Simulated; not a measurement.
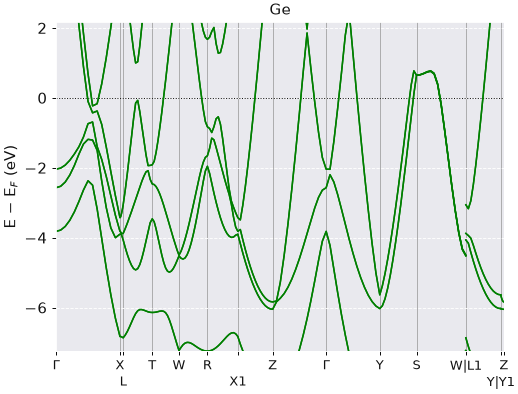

Band structure. Energies are counted from the Fermi level.

This input was run:

```yaml
crystal:
  lattice:
    - [-2.495898, 2.650863, 1.436947]
    - [2.495898, -2.650863, 1.436947]
    - [2.495898, 2.650863, -1.436947]
  atoms:
    - { symbol: Ge, position: [0.314057, 0.064057, 0.25] }
    - { symbol: Ge, position: [0.685943, 0.935943, 0.75] }
hamiltonian:
  xc: r2scan
  pseudopotentials: { kind: paw_fr }
magnetization:
  noncollinear: true
  spin_orbit: true
kpoints:
  mp_grid: { grid: [8, 8, 8] }
  band_path:
    path:
      - [[0.0, 0.0, 0.0], [0.3234593264, 0.3234593264, -0.3234593264], [0.2950845098, 0.3518341431, -0.2950845098], [0.0, 0.5, 0.0], [0.25, 0.25, 0.25], [0.5, 0.0, 0.0], [0.6765406736, -0.3234593264, 0.3234593264], [0.5, -0.5, 0.5], [0.0, 0.0, 0.0], [-0.4716251834, 0.4716251834, 0.4716251834], [0.0, 0.0, 0.5], [0.25, 0.25, 0.25]]
      - [[-0.2950845098, 0.6481658569, 0.2950845098], [-0.4716251834, 0.4716251834, 0.4716251834]]
      - [[0.4716251834, -0.4716251834, 0.5283748166], [0.5, -0.5, 0.5]]
    npoints: 14
scf:
  occupations: { method: fermi_dirac, width: 0.05 }
  n_extra_bands: 6
output:
  forces: true
  stress: true
  eigenvalues: true
  fatbands: false
```

System: Ge, space group Imma (No. 74), 2 atoms in the primitive cell.

Level of theory: r2SCAN, built-in PAW, spin-orbit coupling, no magnetisation, 8×8×8 k mesh, 500 eV cutoff, Fermi-Dirac smearing of 0.05 eV.

Does this material conduct, going by its bands?

A metal: bands cross the Fermi level along this path.

Which levels at R lie nearest to the Fermi level?

At R the nearest levels lie 0.83 eV below and 1.68 eV above the Fermi level.

The PAW data sets were made with another functional. The k mesh is thin for a metal, so its Fermi level is uncertain by some hundredths of an eV. This isn't the form of Ge at room conditions, which is diamond. Bands are joined in order of energy, so crossings between the computed points show as kinks or gaps. In reduced coordinates of the cell that was run, X is (0.323, 0.323, −0.323), L is (0.295, 0.352, −0.295), T is (0, 0.5, 0), W is (0.25, 0.25, 0.25), R is (0.5, 0, 0), X1 is (0.677, −0.323, 0.323), Z is (0.5, −0.5, 0.5), Y is (−0.472, 0.472, 0.472), S is (0, 0, 0.5), L1 is (−0.295, 0.648, 0.295) and Y1 is (0.472, −0.472, 0.528).

The r2SCAN band structure with spin-orbit coupling behind this (2 atoms in its input) took 54 s (wall time) on 2 threads of Intel Xeon at 2.7 GHz, with a peak memory of 0.71 GiB. Command: `dft run input.yaml --threads 2 --pin off --max-ram 5632MiB --backend cpu --events-out ev --progress --plain --runs-dir out`. The host was shared with other jobs. The program was a development build.
